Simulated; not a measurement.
# Direct or indirect: Be2C (Fm-3m)

Space group Fm-3m (No. 225). a = 4.330 Å, b = 4.330 Å, c = 4.330 Å, α = 90.00°, β = 90.00°, γ = 90.00°
```json
{"atom": "C", "site": "4a", "symmetry": "m-3m", "x": "0.0000", "y": "0.0000", "z": "0.0000"}
{"atom": "Be", "site": "8c", "symmetry": "-43m", "x": "0.2500", "y": "0.2500", "z": "0.7500"}
```

Method: PBE, independent particles, without spin-orbit coupling, line width 0.15 eV (Gaussian). The band structure gives a fundamental gap of 1.17 eV. The spectrum of vertical transitions near the edge:

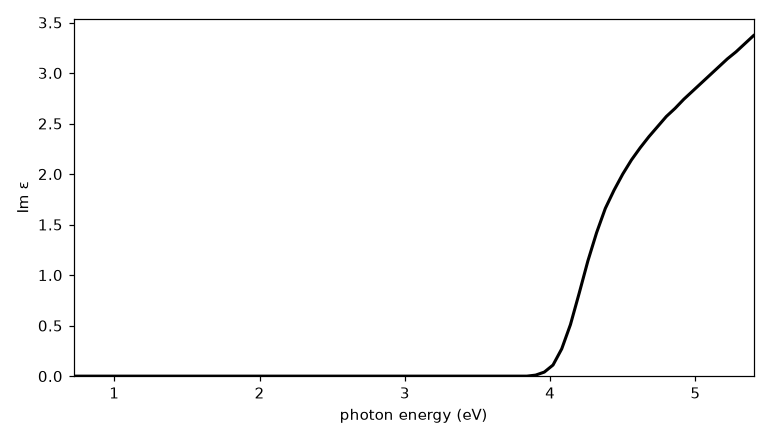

Question: Is the gap direct or indirect, and about where do vertical transitions set in?

Answer: Indirect, by the band path, whose least direct gap is 4.14 eV. The curves fit this: they stay near zero above 1.17 eV and rise only from about 4.1 eV, though a forbidden direct transition would look alike. Lines are broadened by 0.15 eV, which spreads the edge, and phonons, which would give weak absorption from the fundamental gap up, are left out.

Wall times of the underlying runs (PBE, Be2C, 3 atoms, k-mesh 9×9×9, cutoff 420 eV), all on 4 threads of AMD EPYC 9R45 (Zen 5), shared host:

| run | dense mesh | wall time |
| --- | --- | --- |
| SCF and bands | – | 0.23 s |
| SCF and optical response | 12×12×12 | 1.7 s |

[Logs are printed without paths, hosts, clocks, repeated set-up lines and the standing remarks that a program may print on its own settings, such as how far it seeks lower states.]
